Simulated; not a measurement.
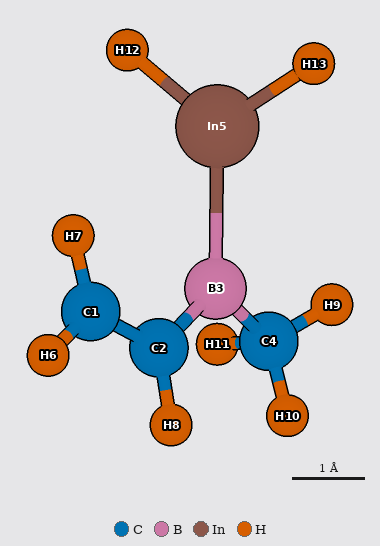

*The structure as given in the input (ball-and-stick view, seen at a tilt; atoms are numbered from 1 in the order of the input). Sticks mark near contacts.*

**Run report: C3H8BIn, molecular dynamics**

- system: C3H8BIn, SMILES C=C[B](C)[InH2]
- method: RKS BLYP-d3bjatm/def2-SVP

The geometry comes from this level: PBE0-D4/def2-TZVP. Figures and captions count atoms from 1; the log counts them from 0 in places.

**Input file**
```yaml
crystal:
  periodic: [false, false, false]
  atoms:
    - {symbol: C, position_ang: [-2.137163, 0.231708, 0.451084]}
    - {symbol: C, position_ang: [-1.225135, -0.568280, -0.110173]}
    - {symbol: B, position_ang: [0.288000, -0.247360, -0.166868]}
    - {symbol: C, position_ang: [1.190231, -0.986924, -1.209351]}
    - {symbol: In, position_ang: [1.169928, 1.321647, 1.211529]}
    - {symbol: H, position_ang: [-3.203145, 0.024943, 0.415986]}
    - {symbol: H, position_ang: [-1.850893, 1.152783, 0.954320]}
    - {symbol: H, position_ang: [-1.599001, -1.465248, -0.609548]}
    - {symbol: H, position_ang: [2.238464, -1.106481, -0.926532]}
    - {symbol: H, position_ang: [0.791989, -1.955398, -1.530172]}
    - {symbol: H, position_ang: [1.196209, -0.344457, -2.104869]}
    - {symbol: H, position_ang: [1.111283, 3.042295, 0.958670]}
    - {symbol: H, position_ang: [2.029243, 0.900763, 2.665935]}
basis:
  gaussian: {orbitals: def2-SVP}
hamiltonian: {xc: {name: BLYP}, dispersion: d3bjatm}
md: {timestep: 1 fs, n_steps: 30, ensemble: nvt_nose_hoover, temperature: 1500, initial_velocities: maxwell_boltzmann, seed: 964}
```

Launched with:
```bash
dft run in.yaml --threads 4 --pin off --events-out ev --progress --plain --max-ram 10444MiB
```

**What the program printed**
```
Functional definition: BLYP
  name "BLYP"
  cite "Becke, Phys. Rev. A 38, 3098 (1988) doi:10.1103/PhysRevA.38.3098"
  cite "Lee, Yang & Parr, Phys. Rev. B 37, 785 (1988) doi:10.1103/PhysRevB.37.785"
  parameter beta = 0.0042
  parameter a = 0.04918
  parameter b = 0.132
  parameter c = 0.2533
  parameter d = 0.349
  exchange = b88_x(beta = beta)
  correlation = lyp_c(a = a, b = b, c = c, d = d)
1408 factors; their error is unknown
mean field evaluation 1: about -9069.0820 eV, gradient 7.1e1 eV
mean field evaluation 2: about -9006.6566 eV, gradient 1.4e2 eV
mean field evaluation 4: about -9082.8473 eV, gradient 1.0e1 eV
mean field evaluation 8: about -9083.1852 eV, gradient 1.6e-1 eV
mean field evaluation 16: about -9083.1414 eV, gradient 5.6e-4 eV
mean field -9083.14136738 eV, -333.7992884770 hartree, gradient 2.1e-5 eV, S^2 0.000000; 0 other end points of the search recorded, 0 dependent functions left out
the calculation of the forces begins
reference -9083.14177729 eV, -333.7993035409 hartree; 26, 26 occupied and 96, 96 virtual orbitals, 1408 factors
md step     0: t =     0.00 fs  T =  1500.0 K  F+E_penalty+E_count = -9083.73874932 eV  E_kin = 2.132790 eV  conserved = -9081.60595934 eV  (31 SCF iters)
these checks for a lower state are left out or cut short: starts, cluster_reference, orbital_swaps, neighbouring_geometries, increment
1408 factors; their error is unknown
mean field -9082.92748073 eV, -333.7914282876 hartree, gradient 1.1e-5 eV, S^2 0.000000; 0 other end points of the search recorded, 0 dependent functions left out
the calculation of the forces begins
reference -9082.92788909 eV, -333.7914432945 hartree; 26, 26 occupied and 96, 96 virtual orbitals, 1408 factors
md step     1: t =     1.00 fs  T =  1359.2 K  F+E_penalty+E_count = -9083.52645329 eV  E_kin = 1.932556 eV  conserved = -9081.59390152 eV  (29 SCF iters, 5 dispersion substeps)
[... from here on the SCF iterations and repeated set-up lines of each step are left out, up to the last step ...]
md step     2: t =     2.00 fs  T =  1132.2 K  F+E_penalty+E_count = -9083.19156516 eV  E_kin = 1.609762 eV  conserved = -9081.58184657 eV  (29 SCF iters, 5 dispersion substeps)
md step     3: t =     3.00 fs  T =   932.5 K  F+E_penalty+E_count = -9082.90927004 eV  E_kin = 1.325868 eV  conserved = -9081.58354763 eV  (31 SCF iters, 5 dispersion substeps)
md step     4: t =     4.00 fs  T =   766.3 K  F+E_penalty+E_count = -9082.67486410 eV  E_kin = 1.089531 eV  conserved = -9081.58565252 eV  (31 SCF iters, 5 dispersion substeps)
md step     5: t =     5.00 fs  T =   616.7 K  F+E_penalty+E_count = -9082.45862276 eV  E_kin = 0.876899 eV  conserved = -9081.58228051 eV  (31 SCF iters, 5 dispersion substeps)
md step     6: t =     6.00 fs  T =   510.1 K  F+E_penalty+E_count = -9082.30285111 eV  E_kin = 0.725258 eV  conserved = -9081.57843686 eV  (31 SCF iters, 5 dispersion substeps)
md step     7: t =     7.00 fs  T =   482.8 K  F+E_penalty+E_count = -9082.26226057 eV  E_kin = 0.686527 eV  conserved = -9081.57692395 eV  (31 SCF iters, 5 dispersion substeps)
md step     8: t =     8.00 fs  T =   547.4 K  F+E_penalty+E_count = -9082.35552317 eV  E_kin = 0.778298 eV  conserved = -9081.57887536 eV  (31 SCF iters, 5 dispersion substeps)
md step     9: t =     9.00 fs  T =   677.6 K  F+E_penalty+E_count = -9082.54585075 eV  E_kin = 0.963475 eV  conserved = -9081.58468442 eV  (31 SCF iters, 5 dispersion substeps)
md step    10: t =    10.00 fs  T =   809.4 K  F+E_penalty+E_count = -9082.73965928 eV  E_kin = 1.150900 eV  conserved = -9081.59198347 eV  (31 SCF iters, 5 dispersion substeps)
md step    11: t =    11.00 fs  T =   873.9 K  F+E_penalty+E_count = -9082.83140672 eV  E_kin = 1.242509 eV  conserved = -9081.59326845 eV  (31 SCF iters, 5 dispersion substeps)
md step    12: t =    12.00 fs  T =   867.9 K  F+E_penalty+E_count = -9082.81313030 eV  E_kin = 1.233990 eV  conserved = -9081.58480308 eV  (31 SCF iters, 5 dispersion substeps)
md step    13: t =    13.00 fs  T =   866.6 K  F+E_penalty+E_count = -9082.80663227 eV  E_kin = 1.232117 eV  conserved = -9081.58156911 eV  (31 SCF iters, 5 dispersion substeps)
md step    14: t =    14.00 fs  T =   896.0 K  F+E_penalty+E_count = -9082.85640902 eV  E_kin = 1.273945 eV  conserved = -9081.59103993 eV  (31 SCF iters, 5 dispersion substeps)
md step    15: t =    15.00 fs  T =   881.5 K  F+E_penalty+E_count = -9082.83765880 eV  E_kin = 1.253354 eV  conserved = -9081.59451929 eV  (31 SCF iters, 5 dispersion substeps)
md step    16: t =    16.00 fs  T =   786.1 K  F+E_penalty+E_count = -9082.69317581 eV  E_kin = 1.117670 eV  conserved = -9081.58735870 eV  (31 SCF iters, 5 dispersion substeps)
md step    17: t =    17.00 fs  T =   669.8 K  F+E_penalty+E_count = -9082.51818780 eV  E_kin = 0.952318 eV  conserved = -9081.57925294 eV  (31 SCF iters, 5 dispersion substeps)
md step    18: t =    18.00 fs  T =   613.8 K  F+E_penalty+E_count = -9082.43394307 eV  E_kin = 0.872808 eV  conserved = -9081.57597014 eV  (31 SCF iters, 5 dispersion substeps)
md step    19: t =    19.00 fs  T =   655.6 K  F+E_penalty+E_count = -9082.49380822 eV  E_kin = 0.932175 eV  conserved = -9081.57801470 eV  (31 SCF iters, 5 dispersion substeps)
md step    20: t =    20.00 fs  T =   774.8 K  F+E_penalty+E_count = -9082.66772155 eV  E_kin = 1.101686 eV  conserved = -9081.58427663 eV  (32 SCF iters, 5 dispersion substeps)
md step    21: t =    21.00 fs  T =   905.0 K  F+E_penalty+E_count = -9082.85903765 eV  E_kin = 1.286746 eV  conserved = -9081.59283465 eV  (31 SCF iters, 5 dispersion substeps)
md step    22: t =    22.00 fs  T =   962.8 K  F+E_penalty+E_count = -9082.94317774 eV  E_kin = 1.368968 eV  conserved = -9081.59742355 eV  (30 SCF iters, 5 dispersion substeps)
md step    23: t =    23.00 fs  T =   915.2 K  F+E_penalty+E_count = -9082.86601917 eV  E_kin = 1.301294 eV  conserved = -9081.59072647 eV  (31 SCF iters, 5 dispersion substeps)
md step    24: t =    24.00 fs  T =   828.6 K  F+E_penalty+E_count = -9082.73170121 eV  E_kin = 1.178177 eV  conserved = -9081.58221652 eV  (31 SCF iters, 5 dispersion substeps)
md step    25: t =    25.00 fs  T =   776.6 K  F+E_penalty+E_count = -9082.65932075 eV  E_kin = 1.104153 eV  conserved = -9081.58644383 eV  (31 SCF iters, 5 dispersion substeps)
md step    26: t =    26.00 fs  T =   733.4 K  F+E_penalty+E_count = -9082.59948737 eV  E_kin = 1.042837 eV  conserved = -9081.59046554 eV  (31 SCF iters, 5 dispersion substeps)
md step    27: t =    27.00 fs  T =   660.1 K  F+E_penalty+E_count = -9082.48889265 eV  E_kin = 0.938605 eV  conserved = -9081.58655353 eV  (31 SCF iters, 5 dispersion substeps)
md step    28: t =    28.00 fs  T =   582.7 K  F+E_penalty+E_count = -9082.37141643 eV  E_kin = 0.828552 eV  conserved = -9081.58141914 eV  (32 SCF iters, 5 dispersion substeps)
md step    29: t =    29.00 fs  T =   549.4 K  F+E_penalty+E_count = -9082.31948450 eV  E_kin = 0.781166 eV  conserved = -9081.57906143 eV  (32 SCF iters, 5 dispersion substeps)
these checks for a lower state are left out or cut short: starts, cluster_reference, orbital_swaps, neighbouring_geometries, increment
1408 factors; their error is unknown
mean field -9081.77604198 eV, -333.7491136939 hartree, gradient 8.7e-6 eV, S^2 0.000000; 0 other end points of the search recorded, 0 dependent functions left out
the calculation of the forces begins
reference -9081.77645275 eV, -333.7491287895 hartree; 26, 26 occupied and 96, 96 virtual orbitals, 1408 factors
1408 factors; their error is unknown
mean field evaluation 256: about -9081.7760 eV, gradient 1.1e-5 eV
mean field -9081.77604198 eV, -333.7491136939 hartree, gradient 1.1e-5 eV, S^2 0.000000; 1 other end points of the search recorded, 0 dependent functions left out
the calculation of the forces begins
reference -9081.77645275 eV, -333.7491287895 hartree; 26, 26 occupied and 96, 96 virtual orbitals, 1408 factors
md step    30: t =    30.00 fs  T =   584.1 K  F+E_penalty+E_count = -9082.36732976 eV  E_kin = 0.830554 eV  conserved = -9081.57981795 eV  (31 SCF iters, 5 dispersion substeps)
```

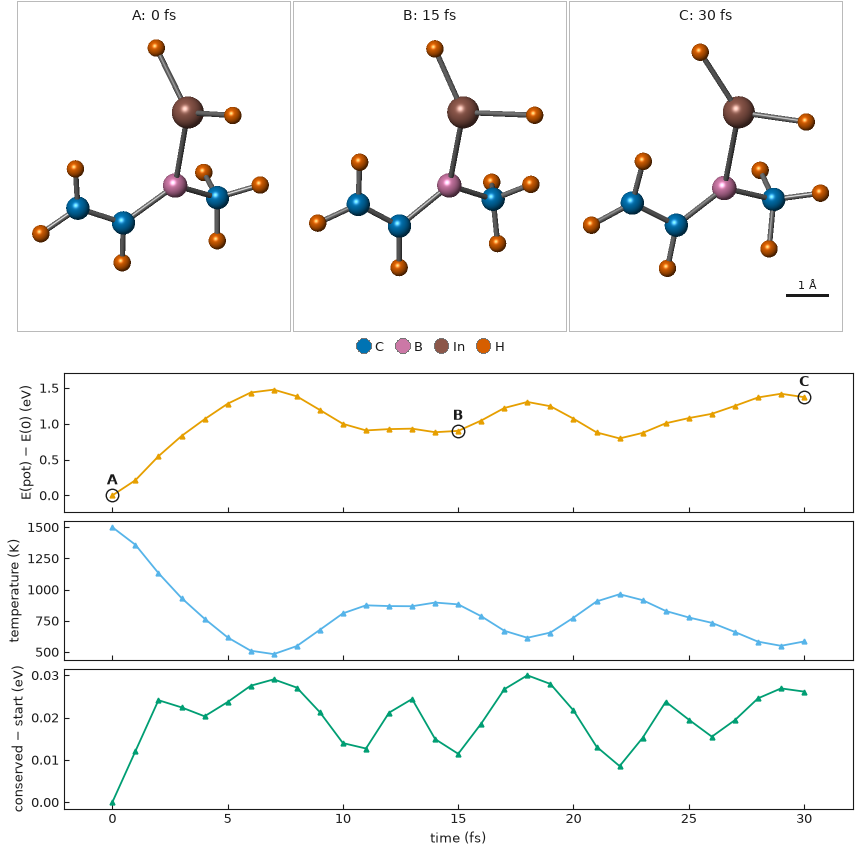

*Frames of the molecular dynamics (ball-and-stick, seen at a tilt) above the curves, on which the letters mark them.*

The trajectory kept here has 31 frames over 30 fs. The temperature starts at 1500 K, ranges from 483 to 1500 K and averages 742 K over the second half. The potential energy ends 1.371 eV above its first value. The conserved quantity stays within 0.03 eV. After an unweighted best fit of the last frame on the first, the root-mean-square displacement is 0.40 Å, and H12 has moved furthest (0.93 Å).

```
Total energy: -9082.36774053 eV, -333.7708582144 hartree
Atom 0 at    -2.033222     0.332499     0.484052 Å, force     1.105174     0.423044     1.476099 eV/Å
Atom 1 at    -1.224955    -0.633859    -0.098389 Å, force    -1.999439     0.983774     0.132305 eV/Å
Atom 2 at     0.225843    -0.305896    -0.412859 Å, force     2.077254     0.848157     1.917029 eV/Å
Atom 3 at     1.280609    -1.106878    -1.261501 Å, force    -0.903211    -1.181406    -0.049719 eV/Å
Atom 4 at     1.150348     1.341965     1.227663 Å, force    -0.337647     0.332572    -0.644473 eV/Å
Atom 5 at    -3.165604     0.254388     0.629837 Å, force     1.215685     0.053346    -0.170595 eV/Å
Atom 6 at    -1.431277     1.185664     1.060811 Å, force    -1.627812    -1.042565    -1.391451 eV/Å
Atom 7 at    -1.817909    -1.519670    -0.389345 Å, force     0.324362    -0.287542    -0.505778 eV/Å
Atom 8 at     2.358795    -1.411011    -1.017714 Å, force    -1.053460     1.012539     0.330899 eV/Å
Atom 9 at     0.692421    -2.148440    -1.209129 Å, force     1.131113     1.398895    -1.610827 eV/Å
Atom 10 at     1.339176    -0.396012    -2.194417 Å, force    -0.343857    -1.732036     0.446013 eV/Å
Atom 11 at     0.828955     3.091176     1.831546 Å, force     0.108880    -0.753768    -0.254543 eV/Å
Atom 12 at     2.488933     0.516213     2.000611 Å, force     0.302959    -0.055007     0.325041 eV/Å
Dipole moment:    -0.399732    -0.318144    -0.320101 e Å
```

**Trajectory as extended XYZ (Å, eV, eV/Å), 8 of the 31 frames kept, from step=0 to step=30**
```
13
Properties=species:S:1:pos:R:3:forces:R:3 step=0 time_fs=0.0 energy=-9083.73875 temperature=1500.0
C    -2.1372    0.2317    0.4511   -0.4741   0.3127   0.2536
C    -1.2251   -0.5683   -0.1102    0.6969  -0.2430  -0.1836
B     0.2880   -0.2474   -0.1669    0.0034  -0.0585  -0.0309
C     1.1902   -0.9869   -1.2094   -0.0690   0.0731   0.2354
In    1.1699    1.3216    1.2115   -0.0470  -0.0707  -0.0714
H    -3.2031    0.0249    0.4160   -0.5885  -0.0889  -0.0039
H    -1.8509    1.1528    0.9543    0.1322   0.4827   0.2718
H    -1.5990   -1.4652   -0.6095   -0.1650  -0.4512  -0.2534
H     2.2385   -1.1065   -0.9265    0.5311  -0.0512   0.1196
H     0.7920   -1.9554   -1.5302   -0.1978  -0.4763  -0.1668
H     1.1962   -0.3445   -2.1049    0.0075   0.2950  -0.4190
H     1.1113    3.0423    0.9587    0.0064   0.3372  -0.0334
H     2.0292    0.9008    2.6659    0.1637  -0.0607   0.2819
13
Properties=species:S:1:pos:R:3:forces:R:3 step=4 time_fs=4.0 energy=-9082.67486 temperature=766.3
C    -2.1006    0.2360    0.4742    0.3845  -0.1041  -0.9682
C    -1.2040   -0.5994   -0.1373   -2.3447  -0.1465   0.7283
B     0.2659   -0.2139   -0.1389    0.8769  -1.3014  -2.0435
C     1.1591   -1.0198   -1.2685    1.3215   1.1658   2.6304
In    1.1664    1.3229    1.2146   -1.4026   1.5433  -2.0469
H    -3.1819    0.0852    0.4223   -0.3588   0.0005   0.1432
H    -1.7282    1.2085    0.7908   -0.1019   0.4320   0.7163
H    -1.7649   -1.4587   -0.6302    1.1623   0.2642   0.2535
H     2.1986   -1.0773   -0.8575    0.1370   0.0466   0.1796
H     0.9254   -2.1171   -1.2869   -0.5161   0.6582  -1.3715
H     1.3993   -0.2419   -2.0538   -0.8084  -1.1953  -0.5708
H     1.1332    3.1510    1.1038   -0.0789  -0.5369  -0.0821
H     2.0561    0.9074    2.4347    1.7292  -0.8264   2.4318
13
Properties=species:S:1:pos:R:3:forces:R:3 step=9 time_fs=9.0 energy=-9082.54585 temperature=677.6
C    -2.0515    0.2446    0.4864   -0.4270   1.6303  -0.8107
C    -1.2139   -0.6363   -0.1560   -1.0839   1.8623   2.0310
B     0.2542   -0.1990   -0.1445    0.5677  -2.0739  -2.8129
C     1.1455   -1.0415   -1.2942    1.9564   0.9307   3.4094
In    1.1602    1.3270    1.2158    0.8403   0.8062   0.7642
H    -3.1835    0.1625    0.4604    0.8507   0.0725   0.1629
H    -1.6213    1.3054    0.7343   -0.8262  -1.6842   0.3152
H    -1.7619   -1.4404   -0.6272    0.3016  -1.0254  -0.3901
H     2.1608   -1.0378   -0.7525   -0.3655  -0.1133  -0.3158
H     0.9818   -2.1714   -1.2711   -0.4730   1.1502  -1.2398
H     1.4870   -0.3516   -2.1094   -0.7401  -0.9575  -0.5593
H     1.1441    3.1758    1.2678   -0.1125  -0.7206  -0.1072
H     2.3573    0.7845    2.5273   -0.4885   0.1228  -0.4470
13
Properties=species:S:1:pos:R:3:forces:R:3 step=13 time_fs=13.0 energy=-9082.80663 temperature=866.6
C    -2.0178    0.2683    0.4836   -1.2278  -2.3189  -1.4563
C    -1.2405   -0.6452   -0.1457    0.3605   0.4848   0.6944
B     0.2542   -0.2185   -0.1925   -0.1161  -1.5009  -2.0661
C     1.1612   -1.0425   -1.2683    0.4703   2.0506   1.1988
In    1.1561    1.3316    1.2174    1.3398  -0.3721   0.9550
H    -3.0845    0.2339    0.5186   -1.4146  -0.2661   0.0433
H    -1.6396    1.1810    0.7599    1.3626   2.5728   1.3429
H    -1.6728   -1.5416   -0.6583    0.2045   0.3382   0.4250
H     2.0911   -1.0245   -0.7088    1.2663  -0.3884   0.0647
H     0.9388   -2.0627   -1.4678   -0.8674  -1.5196  -0.1090
H     1.4313   -0.6031   -2.2444   -0.1733   0.5109  -0.0888
H     1.1335    3.0814    1.3817   -0.1388   0.0464  -0.0422
H     2.5635    0.6862    2.5860   -1.0660   0.3623  -0.9617
13
Properties=species:S:1:pos:R:3:forces:R:3 step=17 time_fs=17.0 energy=-9082.51819 temperature=669.8
C    -1.9992    0.2785    0.4682   -2.1638   2.3207   1.5203
C    -1.2614   -0.6475   -0.1265    2.1550  -0.7319  -0.7975
B     0.2528   -0.2585   -0.2687   -0.5961  -0.0393  -0.0714
C     1.1845   -1.0254   -1.2297    0.4547  -1.9676  -2.6248
In    1.1537    1.3356    1.2202    1.2708  -1.5581   0.4261
H    -3.1231    0.2725    0.5821    0.6401  -0.1566  -0.1778
H    -1.5379    1.2611    0.9272   -0.6223  -1.6860  -0.7654
H    -1.5648   -1.6090   -0.6370   -0.4446   0.8097   0.5728
H     2.1666   -1.0695   -0.6787   -0.1166  -0.4943  -0.8833
H     0.7963   -2.0840   -1.6591    0.4956   1.1391   1.8450
H     1.3458   -0.7891   -2.3687    0.1659   1.0626   1.7144
H     1.1014    2.9968    1.4908   -0.1865   0.9313   0.1008
H     2.6125    0.6410    2.5031   -1.0523   0.3703  -0.8591
13
Properties=species:S:1:pos:R:3:forces:R:3 step=21 time_fs=21.0 energy=-9082.85904 temperature=905.0
C    -2.0053    0.3097    0.4680   -0.7735   0.1274   1.0906
C    -1.2570   -0.6541   -0.1144    1.8071   1.6238   0.0376
B     0.2435   -0.2991   -0.3461   -0.5081   1.5082   1.9270
C     1.2136   -1.0297   -1.2192    0.5918  -2.3126  -1.2307
In    1.1530    1.3378    1.2236    0.6272  -0.8975  -0.2446
H    -3.1066    0.2857    0.6213    0.1761  -0.1183  -0.2032
H    -1.4971    1.1668    1.0100   -0.4544  -0.5226  -0.7948
H    -1.5289   -1.5915   -0.5475   -1.2727  -0.9411  -0.4278
H     2.2401   -1.1829   -0.7640   -0.6992  -0.0682  -0.5898
H     0.7110   -1.9847   -1.6013    0.4897  -0.3997   1.2940
H     1.2874   -0.8128   -2.2856    0.6083   1.5834  -0.6060
H     1.0410    3.0331    1.6121   -0.1907   0.2990  -0.0071
H     2.5064    0.6502    2.2932   -0.4015   0.1181  -0.2451
13
Properties=species:S:1:pos:R:3:forces:R:3 step=26 time_fs=26.0 energy=-9082.59949 temperature=733.4
C    -2.0268    0.3396    0.4781    1.0514  -2.2392  -0.1612
C    -1.2276   -0.6437   -0.1025   -1.9313  -0.2797  -0.5005
B     0.2251   -0.3198   -0.4050    1.1305   2.0007   2.5343
C     1.2572   -1.0679   -1.2310   -1.1799  -0.3253  -1.9825
In    1.1527    1.3394    1.2270   -1.8788   1.2965  -1.7318
H    -3.1029    0.2746    0.6354   -0.4459  -0.0594  -0.0895
H    -1.4603    1.0686    1.0390   -0.0836   1.1350  -0.0506
H    -1.6966   -1.6421   -0.4731    0.3108   1.3694   0.2826
H     2.2641   -1.3422   -0.9536    0.7876   0.3229   0.6737
H     0.6685   -1.9993   -1.3150    0.3802  -0.7478  -0.8842
H     1.3180   -0.5514   -2.2571   -0.1367  -0.6562   0.7056
H     0.9279    3.1237    1.7567   -0.0361  -0.7168  -0.2713
H     2.3522    0.6541    2.0235    2.0317  -1.1001   1.4754
13
Properties=species:S:1:pos:R:3:forces:R:3 step=30 time_fs=30.0 energy=-9082.36733 temperature=584.1
C    -2.0332    0.3325    0.4841    1.1052   0.4230   1.4761
C    -1.2250   -0.6339   -0.0984   -1.9994   0.9838   0.1323
B     0.2258   -0.3059   -0.4129    2.0773   0.8482   1.9170
C     1.2806   -1.1069   -1.2615   -0.9032  -1.1814  -0.0497
In    1.1503    1.3420    1.2277   -0.3376   0.3326  -0.6445
H    -3.1656    0.2544    0.6298    1.2157   0.0533  -0.1706
H    -1.4313    1.1857    1.0608   -1.6278  -1.0426  -1.3915
H    -1.8179   -1.5197   -0.3893    0.3244  -0.2875  -0.5058
H     2.3588   -1.4110   -1.0177   -1.0535   1.0125   0.3309
H     0.6924   -2.1484   -1.2091    1.1311   1.3989  -1.6108
H     1.3392   -0.3960   -2.1944   -0.3439  -1.7320   0.4460
H     0.8290    3.0912    1.8315    0.1089  -0.7538  -0.2545
H     2.4889    0.5162    2.0006    0.3030  -0.0550   0.3250
```

**Results in brief**

| quantity | value |
| --- | --- |
| outcome | finished |
| mean temperature over the second half | 742 K |
| trajectory | 30 steps, 30 fs |
| ensemble | nvt_nose_hoover |
| temperature in the input | 1500 K |
| time step | 1 fs |
| potential energy (last step) | −9082.3677 eV |
| mean-field energy (last step) | −9081.7765 eV |
| dispersion energy (last step) | −0.5913 eV |
| SCF solution under orbital rotations (last step) | stable |
| largest force (length of the vector) (last step) | 2.951 eV/Å |
| dipole moment (last step) | 2.90 D |
| hardware | 4 threads of AMD EPYC, 15 GiB of memory available, shared host |
| wall time | 16 s (CPU time 58 s) |
| peak memory | 0.53 GiB |

So short a trajectory is not equilibrated. The temperature stays far from the 1500 K of the thermostat over the second half: the run isn't equilibrated.
